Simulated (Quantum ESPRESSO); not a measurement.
# FeGe: magnetism against biaxial strain

Aim: follow moments and order energies of FeGe with biaxial strain.

Calculated with Quantum ESPRESSO 7.5; PBE; plane waves with GBRV 1.5 PBE potentials, no spin-orbit coupling.

### 1. Set-up

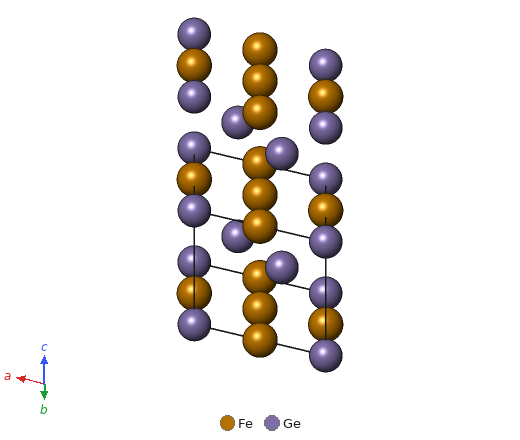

The starting structure, seen from a free direction (iron orange, germanium purple). 1×1×2 cells are drawn. Some periodic images of atoms are drawn too.

The cell comes from Materials Project 2023-11-01, a database of computed structures, and need not be the stable phase.

### 2. Biaxial 0.96, ferro +++

Lengths in the Cartesian xy plane scale by the factor; z is kept. Atoms keep their fractional places. Seeded atoms are those given a starting moment.

File pw.in:

```
&CONTROL
  calculation = 'scf'
  prefix = 'pwscf'
  outdir = './tmp'
  pseudo_dir = './pseudo'
  disk_io = 'nowf'
  tprnfor = .true.
  tstress = .true.
/
&SYSTEM
  ibrav = 0
  nat = 6
  ntyp = 2
  ecutwfc = 40
  ecutrho = 280
  nbnd = 61
  occupations = 'smearing'
  smearing = 'fd'
  degauss = 0.00367493
  nspin = 2
  starting_magnetization(1) = 0.175
  starting_magnetization(2) = 0
/
&ELECTRONS
  conv_thr = 1.2d-08
  electron_maxstep = 150
  mixing_beta = 0.3
/
ATOMIC_SPECIES
Fe     55.8450 fe_pbe_v1.5.uspp.F.UPF
Ge     72.6300 ge_pbe_v1.4.uspp.F.UPF
CELL_PARAMETERS angstrom
   4.7976982424    0.0000000000    0.0000000000
  -2.3988491212    4.1549285576    0.0000000000
   0.0000000000    0.0000000000    4.1157613500
ATOMIC_POSITIONS crystal
Fe      0.5000000000    0.0000000000    0.0000000000
Fe      0.5000000000    0.5000000000    0.0000000000
Fe      0.0000000000    0.5000000000    0.0000000000
Ge      0.0000000000    0.0000000000    0.0000000000
Ge      0.3333333300    0.6666666700    0.5000000000
Ge      0.6666666700    0.3333333300    0.5000000000
K_POINTS automatic
8 8 8 0 0 0
```

The run is started by

```sh
OMP_NUM_THREADS=1 mpirun -n 4 pw.x -nk 4 -in pw.in > pw.out
```

Output:

```text
Program PWSCF v.7.5 starts

     Message from routine setup:
     using ibrav=0 with symmetry is DISCOURAGED, use correct ibrav instead

     K-points division:     npool     =       4
     Subspace diagonalization in iterative solution of the eigenvalue problem:

     bravais-lattice index     =            0
     lattice parameter (alat)  =       9.0663  a.u.
     unit-cell volume          =     553.6602 (a.u.)^3
     number of atoms/cell      =            6
     number of atomic types    =            2
     number of electrons       =        90.00
     number of Kohn-Sham states=           61
     kinetic-energy cutoff     =      40.0000  Ry
     charge density cutoff     =     280.0000  Ry
     scf convergence threshold =      1.2E-08
     mixing beta               =       0.3000
     number of iterations used =            8  plain     mixing
     Exchange-correlation=  SLA  PW   PBX  PBC
                           (   1   4   3   4   0   0   0)

     celldm(1)=   9.066336  celldm(2)=   0.000000  celldm(3)=   0.000000
     celldm(4)=   0.000000  celldm(5)=   0.000000  celldm(6)=   0.000000

     crystal axes: (cart. coord. in units of alat)
               a(1) = (   1.000000   0.000000   0.000000 )
               a(2) = (  -0.500000   0.866025   0.000000 )
               a(3) = (   0.000000   0.000000   0.857862 )

     reciprocal axes: (cart. coord. in units 2 pi/alat)
               b(1) = (  1.000000  0.577350 -0.000000 )
               b(2) = (  0.000000  1.154701  0.000000 )
               b(3) = (  0.000000 -0.000000  1.165689 )

     PseudoPot. # 1 for Fe read from file:
     fe_pbe_v1.5.uspp.F.UPF
     Pseudo is Ultrasoft + core correction, Zval = 16.0

     PseudoPot. # 2 for Ge read from file:
     ge_pbe_v1.4.uspp.F.UPF
     Pseudo is Ultrasoft + core correction, Zval = 14.0

     atomic species   valence    mass     pseudopotential
     Fe               16.00    55.84500     Fe( 1.00)
     Ge               14.00    72.63000     Ge( 1.00)

     Starting magnetic structure
     atomic species   magnetization
     Fe              0.175
     Ge              0.000

     24 Sym. Ops., with inversion, found

   Cartesian axes

     site n.     atom                  positions (alat units)
         1        Fe     tau(   1) = (   0.5000000   0.0000000   0.0000000  )
         2        Fe     tau(   2) = (   0.2500000   0.4330127   0.0000000  )
         3        Fe     tau(   3) = (  -0.2500000   0.4330127   0.0000000  )
         4        Ge     tau(   4) = (   0.0000000   0.0000000   0.0000000  )
         5        Ge     tau(   5) = (  -0.0000000   0.5773503   0.4289308  )
         6        Ge     tau(   6) = (   0.5000000   0.2886751   0.4289308  )

     number of k points=    50  Fermi-Dirac smearing, width (Ry)=  0.0037
                       cart. coord. in units 2pi/alat
        k(    1) = (   0.0000000   0.0000000   0.0000000), wk =   0.0019531
        k(    2) = (   0.0000000   0.0000000   0.1457111), wk =   0.0039062
        k(    3) = (   0.0000000   0.0000000   0.2914223), wk =   0.0039062
        k(    4) = (   0.0000000   0.0000000   0.4371334), wk =   0.0039062
        k(    5) = (   0.0000000   0.0000000  -0.5828446), wk =   0.0019531
        [... 45 further k-points ...]

     Dense  grid:    43781 G-vectors     FFT dimensions: (  50,  50,  45)

     Smooth grid:    18919 G-vectors     FFT dimensions: (  40,  40,  32)

     Check: negative core charge=   -0.000031
     Generating pointlists ...
     new r_m :   0.2062 (alat units)  1.8699 (a.u.) for type    1
     new r_m :   0.2062 (alat units)  1.8699 (a.u.) for type    2

     Initial potential from superposition of free atoms

     starting charge      86.9974, renormalised to      90.0000
     Starting wfcs are   66 randomized atomic wfcs

     Self-consistent Calculation

     iteration #  1     ecut=    40.00 Ry     beta= 0.30
     Davidson diagonalization with overlap
     ethr =  1.00E-02,  avg # of iterations =  4.6

     total energy              =   -1391.44654745 Ry
     estimated scf accuracy    <       3.89337524 Ry

     total magnetization       =     4.38 Bohr mag/cell
     absolute magnetization    =     4.99 Bohr mag/cell

     iteration #  2     ecut=    40.00 Ry     beta= 0.30
     Davidson diagonalization with overlap
     ethr =  4.33E-03,  avg # of iterations =  2.1

     total energy              =   -1391.69937967 Ry
     estimated scf accuracy    <       2.59991882 Ry

     total magnetization       =     5.31 Bohr mag/cell
     absolute magnetization    =     5.85 Bohr mag/cell

     [... further iterations left out ...]

     iteration # 13     ecut=    40.00 Ry     beta= 0.30
     Davidson diagonalization with overlap
     ethr =  2.58E-10,  avg # of iterations =  2.0

     total energy              =   -1392.02288177 Ry
     estimated scf accuracy    <       0.00000003 Ry

     total magnetization       =     4.09 Bohr mag/cell
     absolute magnetization    =     4.73 Bohr mag/cell

     iteration # 14     ecut=    40.00 Ry     beta= 0.30
     Davidson diagonalization with overlap
     ethr =  3.01E-11,  avg # of iterations =  2.0

     Magnetic moment per site  (integrated on atomic sphere of radius R)
     atom   1 (R=0.206)  charge= 14.4317  magn=  1.4385
     atom   2 (R=0.206)  charge= 14.4317  magn=  1.4385
     atom   3 (R=0.206)  charge= 14.4317  magn=  1.4385
     atom   4 (R=0.206)  charge= 11.7458  magn= -0.0611
     atom   5 (R=0.206)  charge= 11.7138  magn= -0.0400
     atom   6 (R=0.206)  charge= 11.7138  magn= -0.0400

     End of self-consistent calculation

     Number of k-points >= 100: set verbosity='high' to print the bands.

     the Fermi energy is    15.6714 ev

!    total energy              =   -1392.02288183 Ry
     estimated scf accuracy    <          9.0E-09 Ry
     smearing contrib. (-TS)   =      -0.00249558 Ry
     internal energy E=F+TS    =   -1392.02038625 Ry

     The total energy is F=E-TS. E is the sum of the following terms:
     one-electron contribution =    -782.91891747 Ry
     hartree contribution      =     464.87346217 Ry
     xc contribution           =    -263.08583873 Ry
     ewald contribution        =    -810.88909222 Ry

     total magnetization       =     4.09 Bohr mag/cell
     absolute magnetization    =     4.73 Bohr mag/cell

     convergence has been achieved in  14 iterations

     Forces acting on atoms (cartesian axes, Ry/au):

     atom    1 type  1   force =     0.00000000    0.00000000    0.00000000
     atom    2 type  1   force =     0.00000000    0.00000000    0.00000000
     atom    3 type  1   force =     0.00000000    0.00000000   -0.00000000
     atom    4 type  2   force =     0.00000000    0.00000000    0.00000000
     atom    5 type  2   force =     0.00000000    0.00000000    0.00000000
     atom    6 type  2   force =    -0.00000000   -0.00000000    0.00000000

     Total force =     0.000000     Total SCF correction =     0.000000

     Computing stress (Cartesian axis) and pressure

          total   stress  (Ry/bohr**3)                   (kbar)     P=       98.05
   0.00098728   0.00000000   0.00000000          145.23        0.00        0.00
   0.00000000   0.00098728  -0.00000000            0.00      145.23       -0.00
   0.00000000   0.00000000   0.00002506            0.00        0.00        3.69

=------------------------------------------------------------------------------=
   JOB DONE.
=------------------------------------------------------------------------------=
```

The job ended after 3.7 min (4 MPI ranks of Intel Xeon at 2.50GHz (Skylake/Cascade Lake), shared host; peak memory 0.69 GiB).

Spin moment in the atom's sphere by atom:

```
atom  spin moment in the atom's sphere (μB)
 Fe1                                   1.44
 Fe2                                   1.44
 Fe3                                   1.44
 Ge4                                  -0.06
 Ge5                                  -0.04
 Ge6                                  -0.04
```

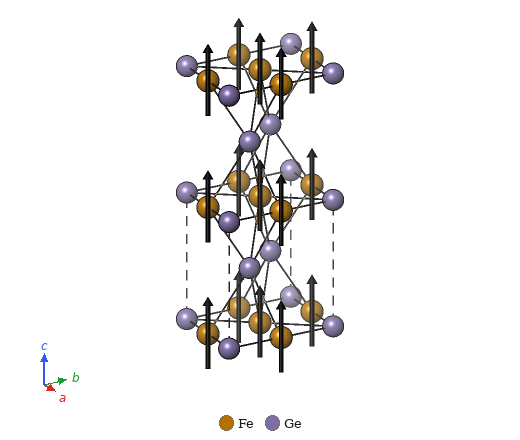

Spin moment in the atom's sphere as arrows, the longest 1.44 μB. Up and down stand for the sign. Arrows give size and sign along the axis of quantisation, drawn up and down the page. 1×1×2 cells are drawn. Some periodic images of atoms are drawn too.

Numbers from this step:

```
smearing term TS       : 0.03395 eV
pressure               : 9.805 GPa
magnetization          : 4.086 μB
absolute magnetization : 4.728 μB
final state            : ferromagnetic
```

### 3. Biaxial 0.96, ferri ++-

pw.in, as its differences from that of step 2:

```diff
@@ -12,6 +12,6 @@
   nat = 6
-  ntyp = 2
+  ntyp = 3
   ecutwfc = 40
   ecutrho = 280
-  nbnd = 61
+  nbnd = 58
   occupations = 'smearing'
@@ -21,3 +21,4 @@
   starting_magnetization(1) = 0.175
-  starting_magnetization(2) = 0
+  starting_magnetization(2) = -0.175
+  starting_magnetization(3) = 0
 /
@@ -29,3 +30,4 @@
 ATOMIC_SPECIES
-Fe     55.8450 fe_pbe_v1.5.uspp.F.UPF
+Fe1    55.8450 fe_pbe_v1.5.uspp.F.UPF
+Fe2    55.8450 fe_pbe_v1.5.uspp.F.UPF
 Ge     72.6300 ge_pbe_v1.4.uspp.F.UPF
@@ -36,5 +38,5 @@
 ATOMIC_POSITIONS crystal
-Fe      0.5000000000    0.0000000000    0.0000000000
-Fe      0.5000000000    0.5000000000    0.0000000000
-Fe      0.0000000000    0.5000000000    0.0000000000
+Fe1     0.5000000000    0.0000000000    0.0000000000
+Fe1     0.5000000000    0.5000000000    0.0000000000
+Fe2     0.0000000000    0.5000000000    0.0000000000
 Ge      0.0000000000    0.0000000000    0.0000000000
```

Output:

```text
     [... lines left out ...]
Program PWSCF v.7.5 starts
     [... lines left out ...]
     number of atoms/cell      =            6
     [... lines left out ...]
     number of electrons       =        90.00
     number of Kohn-Sham states=           58
     kinetic-energy cutoff     =      40.0000  Ry
     charge density cutoff     =     280.0000  Ry
     scf convergence threshold =      1.2E-08
     [... lines left out ...]
      8 Sym. Ops., with inversion, found
     [... lines left out ...]
     number of k points=   105  Fermi-Dirac smearing, width (Ry)=  0.0037
     [... lines left out ...]
     iteration # 26     ecut=    40.00 Ry     beta= 0.30
     [... lines left out ...]
     Magnetic moment per site  (integrated on atomic sphere of radius R)
     atom   1 (R=0.206)  charge= 14.4356  magn=  1.1069
     atom   2 (R=0.206)  charge= 14.4356  magn=  1.1069
     atom   3 (R=0.206)  charge= 14.4441  magn= -1.0406
     atom   4 (R=0.206)  charge= 11.7455  magn= -0.0138
     atom   5 (R=0.206)  charge= 11.7134  magn= -0.0100
     atom   6 (R=0.206)  charge= 11.7134  magn= -0.0100
     [... lines left out ...]
     the Fermi energy is    15.4628 ev
!    total energy              =   -1391.98415234 Ry
     estimated scf accuracy    <          6.7E-09 Ry
     smearing contrib. (-TS)   =      -0.00533573 Ry
     [... lines left out ...]
     total magnetization       =     1.12 Bohr mag/cell
     absolute magnetization    =     3.56 Bohr mag/cell
     convergence has been achieved in  26 iterations
     [... lines left out ...]
     Total force =     0.004238     Total SCF correction =     0.000047
     [... lines left out ...]
          total   stress  (Ry/bohr**3)                   (kbar)     P=       95.67
     [... lines left out ...]
```

The job ended after 14 min (4 MPI ranks; peak memory 0.91 GiB; 47 min of CPU time).

Spin moment in the atom's sphere by atom:

```
atom  spin moment in the atom's sphere (μB)
 Fe1                                   1.11
 Fe2                                   1.11
 Fe3                                  -1.04
 Ge4                                  -0.01
 Ge5                                  -0.01
 Ge6                                  -0.01
```

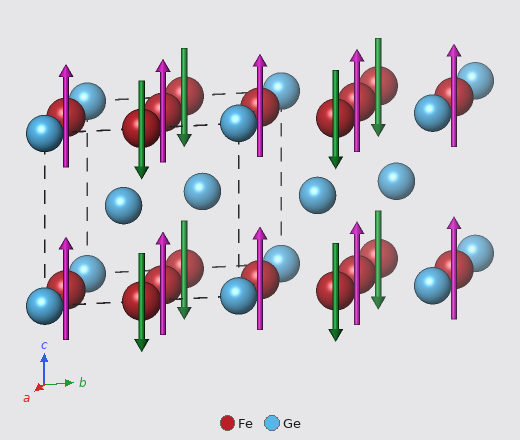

Spin moment in the atom's sphere as arrows, the longest 1.11 μB. Up and down stand for the sign. Arrows give size and sign along the axis of quantisation, drawn up and down the page. The two directions have two colours. 1×2×1 cells are drawn. Some periodic images of atoms are drawn too.

Numbers from this step:

```yaml
smearing_term_ts: 0.07260 eV
pressure: 9.567 GPa
magnetization: 1.121 μB
absolute_magnetization: 3.564 μB
final_state: ferrimagnetic
```

### 4. Biaxial 0.96, no spin polarisation

File pw.in:

```
&CONTROL
  calculation = 'scf'
  prefix = 'pwscf'
  outdir = './tmp'
  pseudo_dir = './pseudo'
  disk_io = 'nowf'
  tprnfor = .true.
  tstress = .true.
/
&SYSTEM
  ibrav = 0
  nat = 6
  ntyp = 2
  ecutwfc = 40
  ecutrho = 280
  nbnd = 57
  occupations = 'smearing'
  smearing = 'fd'
  degauss = 0.00367493
/
&ELECTRONS
  conv_thr = 1.2d-08
  electron_maxstep = 150
  mixing_beta = 0.3
/
ATOMIC_SPECIES
Fe     55.8450 fe_pbe_v1.5.uspp.F.UPF
Ge     72.6300 ge_pbe_v1.4.uspp.F.UPF
CELL_PARAMETERS angstrom
   4.7976982424    0.0000000000    0.0000000000
  -2.3988491212    4.1549285576    0.0000000000
   0.0000000000    0.0000000000    4.1157613500
ATOMIC_POSITIONS crystal
Fe      0.5000000000    0.0000000000    0.0000000000
Fe      0.5000000000    0.5000000000    0.0000000000
Fe      0.0000000000    0.5000000000    0.0000000000
Ge      0.0000000000    0.0000000000    0.0000000000
Ge      0.3333333300    0.6666666700    0.5000000000
Ge      0.6666666700    0.3333333300    0.5000000000
K_POINTS automatic
8 8 8 0 0 0
```

Output:

```text
     [... lines left out ...]
Program PWSCF v.7.5 starts
     [... lines left out ...]
     number of atoms/cell      =            6
     [... lines left out ...]
     number of electrons       =        90.00
     number of Kohn-Sham states=           57
     kinetic-energy cutoff     =      40.0000  Ry
     charge density cutoff     =     280.0000  Ry
     scf convergence threshold =      1.2E-08
     [... lines left out ...]
     24 Sym. Ops., with inversion, found
     [... lines left out ...]
     number of k points=    50  Fermi-Dirac smearing, width (Ry)=  0.0037
     [... lines left out ...]
     iteration # 12     ecut=    40.00 Ry     beta= 0.30
     [... lines left out ...]
     the Fermi energy is    15.4151 ev
!    total energy              =   -1391.96784017 Ry
     estimated scf accuracy    <          1.6E-09 Ry
     smearing contrib. (-TS)   =      -0.00933519 Ry
     [... lines left out ...]
     convergence has been achieved in  12 iterations
     [... lines left out ...]
     Total force =     0.000000     Total SCF correction =     0.000000
     [... lines left out ...]
          total   stress  (Ry/bohr**3)                   (kbar)     P=       72.02
     [... lines left out ...]
```

Elapsed: 2.1 min, on 4 MPI ranks; peak memory 0.53 GiB; 6.7 min of CPU time.

Read from the output:

```
smearing term TS : 0.1270 eV
pressure         : 7.202 GPa
final state      : non-magnetic (no spin polarisation)
```

(Part 1 of 2 ends here.)

[Logs and program files are shortened in this print: banners, set-up blocks, solver, clock and traceback lines can be left out without a mark of their own.]

[Logs are printed without paths, hosts, clocks, repeated set-up lines and the standing remarks that a program may print on its own settings, such as how far it seeks lower states.]

[Hosts, paths, dates, database ids (printed as entryN), source tags and the programs' standing remarks are cut or masked in the printed files.]

[Where a cell is said to come from a database of computed structures, the database is the Materials Project.]
